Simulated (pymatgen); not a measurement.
# How thermal motion changes the powder pattern of BaFe₂PbO₅

BaFe₂PbO₅ in the orthorhombic space group Pnma, with a = 5.857 Å, b = 4.026 Å and c = 21.607 Å (computed by DFT). The lines were computed for Cu Kα₁ radiation (1.5406 Å) by kinematic theory, once with the atoms at rest and then with B factors that average 1.40 Å², 2.80 Å² and 5.60 Å². Each pattern is scaled to its strongest line; the right panel compares each line with its height for atoms at rest, relative to the line at the lowest angle.

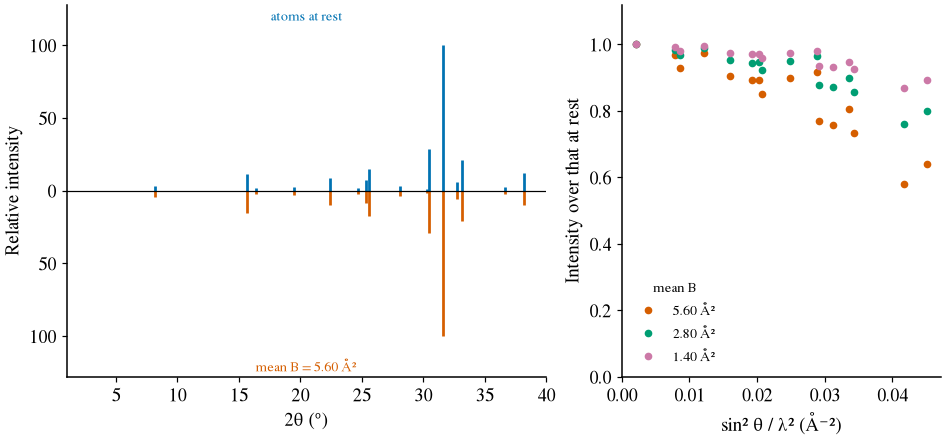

Thermal motion leaves every line where it is and weakens it by exp(−2B sin² θ/λ²), the more the higher the angle. (211) at 38.20°, the line at the highest angle that all runs share, keeps 64 % of its intensity when B averages 5.60 Å², measured against (002) at 8.18°. The formula with that mean B gives 62 %. Whether BaFe₂PbO₅ takes this structure at room conditions isn't tested here.

Wall times of the underlying runs (pymatgen, X-ray powder pattern, BaFe2PbO5): 4 runs, 2.2 s each, on 1 thread of Arm Neoverse N1, shared host.
